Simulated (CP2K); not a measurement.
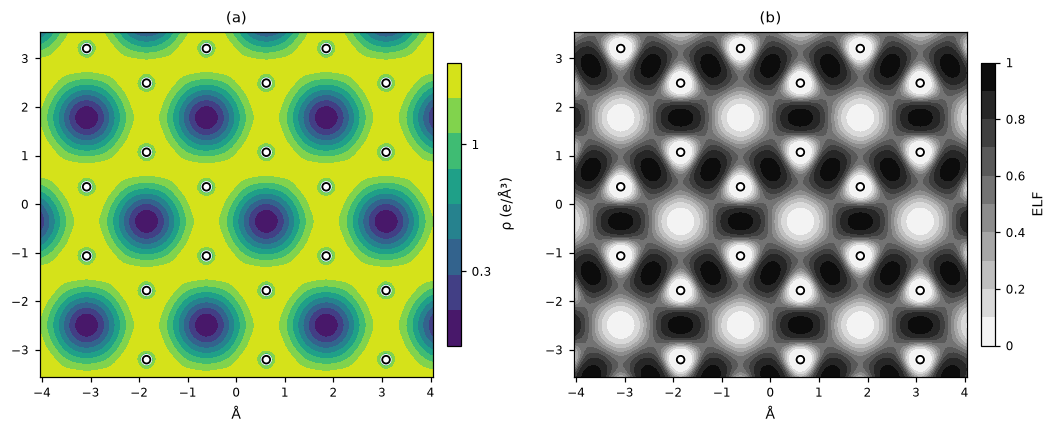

Figure 1: C. (a) valence charge density (pseudo); (b) electron localisation function on the (001) plane of the conventional cell. Circles mark the nuclei in the plane (C).

Space group R-3m; a structure from a database of computed crystals, not necessarily the ambient phase.

Method: Kohn-Sham DFT of a periodic cell, PBEsol, GTH-PBE with UZH-TZVP basis (CP2K).

The density is the valence pseudo-density of a pseudopotential calculation; it isn't the true density close to the nuclei.

```cif
data_structure
_symmetry_space_group_name_H-M 'P 1'
_symmetry_Int_Tables_number 1
_cell_length_a 2.4664
_cell_length_b 2.4664
_cell_length_c 24.8478
_cell_angle_alpha 90.000
_cell_angle_beta 90.000
_cell_angle_gamma 120.000
_cell_volume 130.90
loop_
_atom_site_label
_atom_site_type_symbol
_atom_site_fract_x
_atom_site_fract_y
_atom_site_fract_z
_atom_site_occupancy
C1 C 0.00000 0.00000 0.91283 1
C2 C 0.33333 0.66667 0.57949 1
C3 C 0.66667 0.33333 0.24616 1
C4 C 0.33333 0.66667 0.91282 1
C5 C 0.66667 0.33333 0.57948 1
C6 C 0.00000 0.00000 0.24615 1
C7 C 0.00000 0.00000 0.75385 1
C8 C 0.33333 0.66667 0.42052 1
C9 C 0.66667 0.33333 0.08718 1
C10 C 0.33333 0.66667 0.75384 1
C11 C 0.66667 0.33333 0.42051 1
C12 C 0.00000 0.00000 0.08717 1
```

Read the bonding off the picture.

- Atoms in the plane: C.
- C–C (1.42 Å): the density is about 1.9 e/Å³ at the midpoint; the ELF peaks at about 0.95 between the atoms; localised, covalent bonding.
- Between the atoms the lowest density in this plane is 0.15 e/Å³.

Time and hardware: the PBEsol single point behind this (4 atoms in its input) took 3.7 min of wall time on one thread of AMD EPYC 9R45 (Zen 5). Command: `OMP_NUM_THREADS=1 cp2k.psmp -i c_scf.inp -o c_scf.out`. The host was shared with other jobs, which can slow a run.
